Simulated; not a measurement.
# SrO: infrared lines

SrO in the cubic space group Fm3̄m; a = 5.061 Å. Zone-centre modes computed with LDA by linear response (a plane-wave cutoff of 1143 eV and 8 × 8 × 8 k-points). Each line is drawn with a width of 10 cm⁻¹, chosen for the plot; the lines are those of transverse modes, and the longitudinal ones of polar modes lie higher.

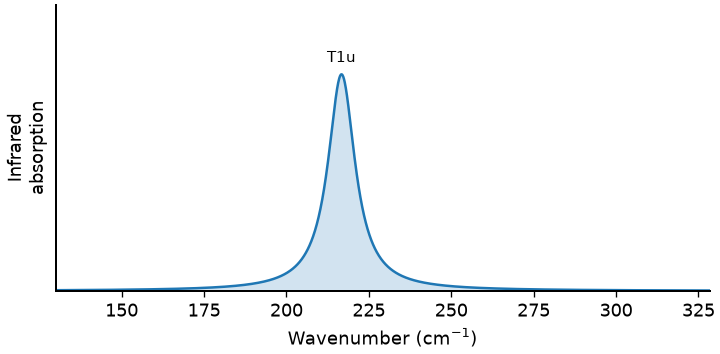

With two atoms in the primitive cell there are 3 optical modes. The two transverse ones lie at 216.7 cm⁻¹; the longitudinal one is lifted by its electric field. No mode appears in both spectra, as must be in a crystal with inversion symmetry. The vibrations raise the dielectric constant from 3.86 (electrons alone) to 18.51. By the Lyddane–Sachs–Teller relation the longitudinal partner of the single infrared mode then lies at 474 cm⁻¹.

The run (DFPT phonons and Raman tensors, LDA, SrO, 2 atoms, k-mesh 8×8×8, cutoff 1142.9 eV) took 1.9 min on 2 threads of Intel Xeon Platinum 8375C at 2.90GHz (Ice Lake), shared host.
